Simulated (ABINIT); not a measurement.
# BeS (F-43m): G0W0 in ABINIT against the plane-wave cutoff, part 2 of 2

How does the gap of BeS (F-43m) converge in the plane-wave cutoff?

ABINIT 10.8.3; PBE and many-body steps on it, plane waves. Known limits of the many-body steps: not at the basis limit; coarse k mesh.

So far. Step 5 (Empty states on the mesh, 4×4×4 mesh, 30 bands): On this mesh the gap is 3.114 eV. Step 6 (Screening, 4×4×4 mesh, 26 bands, screening to 130.6 eV): Local fields lower ε∞ by 14 %. On a Γ-centred mesh this coarse the value itself is usually too large, while a short band sum pulls it down.

The database entry behind the starting cell differs from later determinations by our own check (0.1 to 0.3 % short, probably kX units), so it need not match the best structure at ambient conditions.

**8. Screening, 4×4×4 mesh, 26 bands, screening to 130.6 eV**

This step: RPA screening on PBE, plane waves, norm-conserving pseudopotentials.

run.abi reads:

```
acell 3*1.0 Angstrom
rprim 
  0.000000000000 2.425000000000 2.425000000000
  2.425000000000 -0.000000000000 2.425000000000
  2.425000000000 2.425000000000 -0.000000000000
ntypat 2
znucl 4 16
natom 2
typat 1 2
xred 
  0.000000000000 0.000000000000 0.000000000000
  0.250000000000 0.250000000000 0.250000000000
pp_dirpath "pseudos"
pseudos "Be.upf, S.upf"
ecut 30
ngkpt 4 4 4
nshiftk 1
shiftk 0 0 0
kptopt 1
chksymbreak 0
istwfk *1
occopt 1
irdwfk 1
optdriver 3
nband 26
ecuteps 4.8
inclvkb 2
awtr 1
symchi 1
indata_prefix "in"
outdata_prefix "out"
tmpdata_prefix "tmp"
```

Command:

```
$ OMP_NUM_THREADS=1 mpirun -n 4 abinit run.abi > log
```

Numbers of over 12 decimals in the logs are rounded to 6 here.

Output:

```text
.Version 10.8.3 of ABINIT. v10.8.2 released Aug 2026.

 Symmetries : space group F-4 3 m (#216); Bravais cF (face-center cubic)
[... echo of the input left out ...]
== DATASET  1 ==================================================================
-   mpi_nproc: 4, omp_nthreads: 1 (-1 if OMP is not activated)

--- !DatasetInfo
iteration_state: {dtset: 1, }
dimensions: {natom: 2, nkpt: 8, mband: 26, nsppol: 1, nspinor: 1, nspden: 1, mpw: 1540, }
cutoff_energies: {ecut:  30.0, pawecutdg:  -1.0, }
electrons: {nelect:   1.00000000E+01, charge:   0.00000000E+00, occopt:   1.00000000E+00, tsmear:   1.00000000E-02, }

 SCREENING: Calculation of the susceptibility and dielectric matrices

 Based on a program developped by R.W. Godby, V. Olevano, G. Onida, and L. Reining.
 Incorporated in ABINIT by V. Olevano, G.-M. Rignanese, and M. Torrent.
.Using double precision arithmetic ; gwpc =  8

[... cell and pseudopotentials left out ...]
--------------------------------------------------------------------------------

 ==== K-mesh for the wavefunctions ====
 Number of points in the irreducible wedge :     8
[... list of points left out ...]
 Together with 24 symmetry operations and time-reversal symmetry
 yields    64 points in the full Brillouin Zone.

 ==== Q-mesh for the screening function ====
 Number of points in the irreducible wedge :     8
[... list of points left out ...]
 Together with 24 symmetry operations and time-reversal symmetry
 yields    64 points in the full Brillouin Zone.

 setmesh: FFT mesh size selected  =    24x   24x   24
          total number of points  =        13824

 vcoul_init : cutoff-mode = AUXILIARY_FUNCTION
 q-points for optical limit:   1
     1)      0.000010    0.000020    0.000030

- screening: taking advantage of time-reversal symmetry
- Maximum band index for partially occupied states nbvw = 5
- Remaining bands to be divided among processors   nbcw = 21
- Number of bands treated by each node ~5

 Number of electrons calculated from density =   10.0000; Expected =   10.0000
 average of density, n =  0.051956
 r_s =    1.6625
 omega_plasma =   21.9874 [eV]

 calculating chi0 at frequencies [eV] :
  1    0.000000E+00    0.000000E+00
  2    0.000000E+00    2.198744E+01

--------------------------------------------------------------------------------
  q-point number  1        q = ( 0.000000, 0.000000, 0.000000) [r.l.u.]
--------------------------------------------------------------------------------
[... chi0 elements left out ...]
 For q-point:  0.000010 0.000020 0.000030
  dielectric constant =   5.7177
  dielectric constant without local fields =   6.6247

  Average fulfillment of the sum rule on Im[epsilon] for q-point    1 :     47.35  [%]
[... wings left out ...]
  q-point number  2        q = ( 0.250000, 0.000000, 0.000000) [r.l.u.]
--------------------------------------------------------------------------------
[... chi0 elements left out ...]
  Average fulfillment of the sum rule on Im[epsilon] for q-point    2 :     69.00  [%]

 [... 6 further q-points ...]
```

It took 3.1 s on 4 MPI ranks of Arm Neoverse V1, shared host; peak memory 0.34 GiB; 12 s of CPU time.

This step gave:

- ε∞ with local fields, on this mesh, along the program's q direction: 5.718
- the same without local fields: 6.625
- plasma frequency: 21.99 eV
- plane waves in the screening matrix: 113

**9. 30 Ha**

The self-energy is evaluated for the states that the input lists, and the levels follow from it, in one-shot runs by the linearised quasiparticle equation.

This step: G0W0 on PBE, plane waves, norm-conserving pseudopotentials.

run.abi, as its differences from that of step 8:

```diff
@@ -23,8 +23,17 @@
 irdwfk 1
-optdriver 3
+optdriver 4
 nband 26
+gwcalctyp 0
+ecutsigx 30
+symsigma 1
+nkptgw 2
+kptgw 
+  0.0000000000 0.0000000000 0.0000000000
+  0.5000000000 0.5000000000 0.0000000000
+bdgw 
+  3 8
+  4 7
 ecuteps 4.8
-inclvkb 2
-awtr 1
-symchi 1
+irdscr 1
+ppmodel 1
 indata_prefix "in"
```

Output:

```text
.Version 10.8.3 of ABINIT. v10.8.2 released Aug 2026.

 Symmetries : space group F-4 3 m (#216); Bravais cF (face-center cubic)
[... echo of the input left out ...]
== DATASET  1 ==================================================================
-   mpi_nproc: 4, omp_nthreads: 1 (-1 if OMP is not activated)

--- !DatasetInfo
iteration_state: {dtset: 1, }
dimensions: {natom: 2, nkpt: 8, mband: 26, nsppol: 1, nspinor: 1, nspden: 1, mpw: 1540, }
cutoff_energies: {ecut:  30.0, pawecutdg:  -1.0, }
electrons: {nelect:   1.00000000E+01, charge:   0.00000000E+00, occopt:   1.00000000E+00, tsmear:   1.00000000E-02, }

 SIGMA: Calculation of the GW corrections

 Based on a program developped by R.W. Godby, V. Olevano, G. Onida, and L. Reining.
 Incorporated in ABINIT by V. Olevano, G.-M. Rignanese, and M. Torrent.
.Using double precision arithmetic ; gwpc =  8

[... cell and pseudopotentials left out ...]
--------------------------------------------------------------------------------

 ==== K-mesh for the wavefunctions ====
 Number of points in the irreducible wedge :     8
[... list of points left out ...]
 Together with 24 symmetry operations and time-reversal symmetry
 yields    64 points in the full Brillouin Zone.

 ==== Q-mesh for screening function ====
 Number of points in the irreducible wedge :     8
[... list of points left out ...]
 Together with 24 symmetry operations and time-reversal symmetry
 yields    64 points in the full Brillouin Zone.

 vcoul_init : cutoff-mode = AUXILIARY_FUNCTION
 q-points for optical limit:   1
     1)      0.000010    0.000020    0.000030
 setmesh: FFT mesh size selected  =    32x   32x   32
          total number of points  =        32768

 Number of electrons calculated from density =   10.0000; Expected =   10.0000
[...]
number of omega for Sigma on real axis              0
 max omega for Sigma on real axis  [eV]           0.00
 zcut for avoiding poles [eV]                     0.10

 EPSILON^-1 parameters (SCR file):
 dimension of the eps^-1 matrix on file            113
 dimension of the eps^-1 matrix used               113
 number of plane-waves for wavefunctions          1459
 number of bands                                    26
 number of q-points in IBZ                           8
 number of frequencies                               2
 number of real frequencies                          1
 number of imag frequencies                          1

 matrix elements of self-energy operator (all in [eV])

 Perturbative Calculation

--- !SelfEnergy_ee
iteration_state: {dtset: 1, }
kpoint     : [   0.000,    0.000,    0.000, ]
spin       : 1
KS_gap     :    5.657
QP_gap     :    7.499
Delta_QP_KS:    1.842
data: !SigmaeeData |
     Band     E0 <VxcDFT>   SigX SigC(E0)      Z dSigC/dE  Sig(E)    E-E0       E
        3   3.823 -13.734 -16.695   2.264   0.798  -0.253 -14.290  -0.556   3.267
        4   3.823 -13.734 -16.695   2.264   0.798  -0.253 -14.290  -0.556   3.267
        5   3.823 -13.734 -16.695   2.264   0.798  -0.253 -14.290  -0.556   3.267
[...]
--- !SelfEnergy_ee
iteration_state: {dtset: 1, }
kpoint     : [   0.500,    0.500,    0.000, ]
spin       : 1
KS_gap     :    5.751
QP_gap     :    7.252
Delta_QP_KS:    1.501
data: !SigmaeeData |
     Band     E0 <VxcDFT>   SigX SigC(E0)      Z dSigC/dE  Sig(E)    E-E0       E
[...]
6   6.934  -9.345  -5.028  -3.437   0.828  -0.208  -8.616   0.729   7.663
        7   8.763 -10.481  -5.670  -3.553   0.822  -0.217  -9.447   1.035   9.797

== END DATASET(S) ==============================================================
================================================================================

 -outvars: echo values of variables after computation  --------
           etotal      0.0000000000E+00
            nband          26
             nkpt           8
          spgroup         216
 [... the other variables as echoed above ...]

 Calculation completed.
```

Run time: 2.3 s. Hardware: 4 MPI ranks; peak memory 0.1 GiB; 9.1 s of CPU time.

This step gave:

| Item | Value |
| --- | --- |
| G0W0 gap on the points computed | 4.396 eV |
| starting gap on the mesh | 3.111 eV |
| k of the valence top | 0, 0, 0 |
| k of the conduction bottom | 0.5, 0.5, 0 |
| Z at the valence top | 0.798 |
| Z at the conduction bottom | 0.828 |
| least direct G0W0 gap on the computed points | 7.252 eV |

The gap on the mesh goes from 3.11 eV to 4.40 eV, a correction of +1.29 eV.

**10. Screening, 4×4×4 mesh, 26 bands, screening to 130.6 eV**

This step: RPA screening on PBE, plane waves, norm-conserving pseudopotentials.

run.abi, as its differences from that of step 9:

```diff
@@ -14,3 +14,3 @@
 pseudos "Be.upf, S.upf"
-ecut 30
+ecut 38
 ngkpt 4 4 4
@@ -23,17 +23,8 @@
 irdwfk 1
-optdriver 4
+optdriver 3
 nband 26
-gwcalctyp 0
-ecutsigx 30
-symsigma 1
-nkptgw 2
-kptgw 
-  0.0000000000 0.0000000000 0.0000000000
-  0.5000000000 0.5000000000 0.0000000000
-bdgw 
-  3 8
-  4 7
 ecuteps 4.8
-irdscr 1
-ppmodel 1
+inclvkb 2
+awtr 1
+symchi 1
 indata_prefix "in"
```

Output:

```text
.Version 10.8.3 of ABINIT. v10.8.2 released Aug 2026.

 Symmetries : space group F-4 3 m (#216); Bravais cF (face-center cubic)
[... echo of the input left out ...]
== DATASET  1 ==================================================================
-   mpi_nproc: 4, omp_nthreads: 1 (-1 if OMP is not activated)

--- !DatasetInfo
iteration_state: {dtset: 1, }
dimensions: {natom: 2, nkpt: 8, mband: 26, nsppol: 1, nspinor: 1, nspden: 1, mpw: 2180, }
cutoff_energies: {ecut:  38.0, pawecutdg:  -1.0, }
[...]
--------------------------------------------------------------------------------
[... chi0 elements left out ...]
 For q-point:  0.000010 0.000020 0.000030
  dielectric constant =   5.7326
  dielectric constant without local fields =   6.6407

  Average fulfillment of the sum rule on Im[epsilon] for q-point    1 :     47.34  [%]
[... wings left out ...]
  q-point number  2        q = ( 0.250000, 0.000000, 0.000000) [r.l.u.]
--------------------------------------------------------------------------------
[... chi0 elements left out ...]
  Average fulfillment of the sum rule on Im[epsilon] for q-point    2 :     68.97  [%]

 [... 6 further q-points ...]
```

Run time: 3.2 s. Hardware: 4 MPI ranks; peak memory 0.36 GiB; 12 s of CPU time.

Numbers from this step:

| Property | Result |
| --- | --- |
| ε∞ with local fields, on this mesh, along the program's q direction | 5.733 |
| the same without local fields | 6.641 |
| plasma frequency | 21.99 eV |
| plane waves in the screening matrix | 113 |

**11. 38 Ha**

This step: G0W0 on PBE, plane waves, norm-conserving pseudopotentials.

run.abi, as its differences from that of step 10:

```diff
@@ -23,8 +23,17 @@
 irdwfk 1
-optdriver 3
+optdriver 4
 nband 26
+gwcalctyp 0
+ecutsigx 38
+symsigma 1
+nkptgw 2
+kptgw 
+  0.0000000000 0.0000000000 0.0000000000
+  0.5000000000 0.5000000000 0.0000000000
+bdgw 
+  3 8
+  4 7
 ecuteps 4.8
-inclvkb 2
-awtr 1
-symchi 1
+irdscr 1
+ppmodel 1
 indata_prefix "in"
```

Output:

```text
.Version 10.8.3 of ABINIT. v10.8.2 released Aug 2026.

 Symmetries : space group F-4 3 m (#216); Bravais cF (face-center cubic)
[... echo of the input left out ...]
== DATASET  1 ==================================================================
-   mpi_nproc: 4, omp_nthreads: 1 (-1 if OMP is not activated)

--- !DatasetInfo
iteration_state: {dtset: 1, }
dimensions: {natom: 2, nkpt: 8, mband: 26, nsppol: 1, nspinor: 1, nspden: 1, mpw: 2180, }
cutoff_energies: {ecut:  38.0, pawecutdg:  -1.0, }
[...]
Band     E0 <VxcDFT>   SigX SigC(E0)      Z dSigC/dE  Sig(E)    E-E0       E
[...]
6   6.935  -9.342  -5.026  -3.438   0.828  -0.208  -8.616   0.726   7.662
        7   8.740 -10.497  -5.690  -3.552   0.822  -0.217  -9.465   1.032   9.772

== END DATASET(S) ==============================================================
================================================================================

 -outvars: echo values of variables after computation  --------
           etotal      0.0000000000E+00
            nband          26
             nkpt           8
          spgroup         216
 [... the other variables as echoed above ...]

 Calculation completed.
```

It took 2.5 s on 4 MPI ranks; peak memory 0.11 GiB.

Numbers from this step:

```
G0W0 gap on the points computed              : 4.396 eV
starting gap on the mesh                     : 3.113 eV
k of the valence top                         : 0, 0, 0
k of the conduction bottom                   : 0.5, 0.5, 0
least direct G0W0 gap on the computed points : 7.251 eV
```

Against the run before, the gap moves by +0.000 eV.

**12. Screening, 4×4×4 mesh, 26 bands, screening to 130.6 eV**

This step: RPA screening on PBE, plane waves, norm-conserving pseudopotentials.

run.abi, as its differences from that of step 11:

```diff
@@ -14,3 +14,3 @@
 pseudos "Be.upf, S.upf"
-ecut 38
+ecut 48
 ngkpt 4 4 4
@@ -23,17 +23,8 @@
 irdwfk 1
-optdriver 4
+optdriver 3
 nband 26
-gwcalctyp 0
-ecutsigx 38
-symsigma 1
-nkptgw 2
-kptgw 
-  0.0000000000 0.0000000000 0.0000000000
-  0.5000000000 0.5000000000 0.0000000000
-bdgw 
-  3 8
-  4 7
 ecuteps 4.8
-irdscr 1
-ppmodel 1
+inclvkb 2
+awtr 1
+symchi 1
 indata_prefix "in"
```

Output:

```text
.Version 10.8.3 of ABINIT. v10.8.2 released Aug 2026.

 Symmetries : space group F-4 3 m (#216); Bravais cF (face-center cubic)
[... echo of the input left out ...]
== DATASET  1 ==================================================================
-   mpi_nproc: 4, omp_nthreads: 1 (-1 if OMP is not activated)

--- !DatasetInfo
iteration_state: {dtset: 1, }
dimensions: {natom: 2, nkpt: 8, mband: 26, nsppol: 1, nspinor: 1, nspden: 1, mpw: 3119, }
cutoff_energies: {ecut:  48.0, pawecutdg:  -1.0, }
[...]
--------------------------------------------------------------------------------
[... chi0 elements left out ...]
 For q-point:  0.000010 0.000020 0.000030
  dielectric constant =   5.7338
  dielectric constant without local fields =   6.6421

  Average fulfillment of the sum rule on Im[epsilon] for q-point    1 :     47.34  [%]
[... wings left out ...]
  q-point number  2        q = ( 0.250000, 0.000000, 0.000000) [r.l.u.]
--------------------------------------------------------------------------------
[... chi0 elements left out ...]
  Average fulfillment of the sum rule on Im[epsilon] for q-point    2 :     68.97  [%]

 [... 6 further q-points ...]
```

Run time: 3.9 s. Hardware: 4 MPI ranks; peak memory 0.42 GiB.

Numbers from this step:

| Item | Value |
| --- | --- |
| ε∞ with local fields, on this mesh, along the program's q direction | 5.734 |
| the same without local fields | 6.642 |
| plasma frequency | 21.99 eV |
| plane waves in the screening matrix | 113 |

**13. 48 Ha**

This step: G0W0 on PBE, plane waves, norm-conserving pseudopotentials.

run.abi, as its differences from that of step 12:

```diff
@@ -23,8 +23,17 @@
 irdwfk 1
-optdriver 3
+optdriver 4
 nband 26
+gwcalctyp 0
+ecutsigx 48
+symsigma 1
+nkptgw 2
+kptgw 
+  0.0000000000 0.0000000000 0.0000000000
+  0.5000000000 0.5000000000 0.0000000000
+bdgw 
+  3 8
+  4 7
 ecuteps 4.8
-inclvkb 2
-awtr 1
-symchi 1
+irdscr 1
+ppmodel 1
 indata_prefix "in"
```

Output:

```text
.Version 10.8.3 of ABINIT. v10.8.2 released Aug 2026.

 Symmetries : space group F-4 3 m (#216); Bravais cF (face-center cubic)
[... echo of the input left out ...]
== DATASET  1 ==================================================================
-   mpi_nproc: 4, omp_nthreads: 1 (-1 if OMP is not activated)

--- !DatasetInfo
iteration_state: {dtset: 1, }
dimensions: {natom: 2, nkpt: 8, mband: 26, nsppol: 1, nspinor: 1, nspden: 1, mpw: 3119, }
cutoff_energies: {ecut:  48.0, pawecutdg:  -1.0, }
[...]
Band     E0 <VxcDFT>   SigX SigC(E0)      Z dSigC/dE  Sig(E)    E-E0       E
[...]
6   6.935  -9.342  -5.026  -3.438   0.828  -0.208  -8.615   0.726   7.662
        7   8.738 -10.499  -5.693  -3.552   0.822  -0.217  -9.468   1.031   9.769

== END DATASET(S) ==============================================================
================================================================================

 -outvars: echo values of variables after computation  --------
           etotal      0.0000000000E+00
            nband          26
             nkpt           8
          spgroup         216
 [... the other variables as echoed above ...]

 Calculation completed.
```

Run time: 2.9 s. Hardware: 4 MPI ranks; peak memory 0.16 GiB; 11 s of CPU time.

Numbers from this step:

```yaml
g0w0_gap_on_the_points_computed: 4.396 eV
starting_gap_on_the_mesh: 3.114 eV
k_of_the_valence_top: 0, 0, 0
k_of_the_conduction_bottom: 0.5, 0.5, 0
least_direct_g0w0_gap_on_the_computed_points: 7.251 eV
```

Against the run before, the gap moves by +0.000 eV.

**14. The runs together**

Times are wall times on 4 MPI ranks of Arm Neoverse V1, shared host, good to a factor of about two. A run's time includes the screening step that it read.

| run | mesh | bands | screening cutoff (eV) | DFT gap (eV) | gap on the mesh (eV) | direct (eV) | ε∞ used | time |
| --- | --- | --- | --- | --- | --- | --- | --- | --- |
| 23 Ha | 4×4×4 | 26 | 130.6 | 3.097 | 4.393 | 7.257 | 5.65 | 5.4 s |
| 30 Ha | 4×4×4 | 26 | 130.6 | 3.111 | 4.396 | 7.252 | 5.72 | 5.5 s |
| 38 Ha | 4×4×4 | 26 | 130.6 | 3.113 | 4.396 | 7.251 | 5.73 | 5.7 s |
| 48 Ha | 4×4×4 | 26 | 130.6 | 3.114 | 4.396 | 7.251 | 5.73 | 6.8 s |

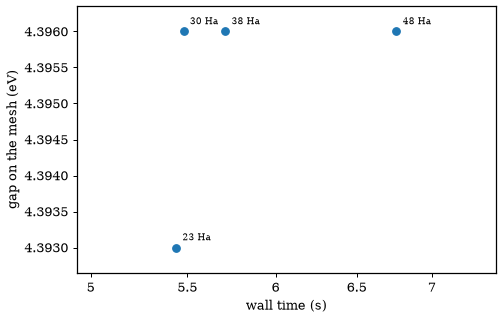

Result against wall time.

**15. Outcome**

* 23 Ha: 4.393 eV
* 30 Ha: 4.396 eV
* 38 Ha: 4.396 eV
* 48 Ha: 4.396 eV
* known limits: not at the basis limit; coarse k mesh

What this shows: The setting moved: plane-wave cutoff. From 23 Ha to 48 Ha the gap moves by +0.003 eV. It holds to 0.03 eV from 23 Ha on. Bands and screening cutoff are coupled, so a series along one setting does not show full convergence. Bands and cutoff are finite, so the gap is not at the basis limit. The miss can reach some tenths of an eV and take either sign; the mesh is an error of its own. In the G0W0 runs levels were corrected at 2 k points alone, so a gap called «on the mesh» is the least over those, and an edge elsewhere would be missed. The 4×4×4 mesh is coarse for this cell, which bears on the long-range parts of exchange and screening.

[Paths, hosts, dates, memory and timing lines, banners, echoed tables and standing remarks are left out of the program output.]

[Logs are printed without paths, hosts, clocks, repeated set-up lines and the standing remarks that a program may print on its own settings, such as how far it seeks lower states.]

[Runs of the session that timed out or met a known fault of the program may be left out.]

[Hosts, paths, dates, database ids (printed as entryN), source tags and the programs' standing remarks are cut or masked in the printed files.]

[G0W0 gaps are taken among the corrected bands and points alone; a level outside them can change the order at an edge.]

[Where the unnamed code stands beside ABINIT at settings called matched, ABINIT's density can come from a denser mesh and the files from another edition; pairs whose starting gaps differed by over 0.03 eV were left out, so agreement reads better than it is.]
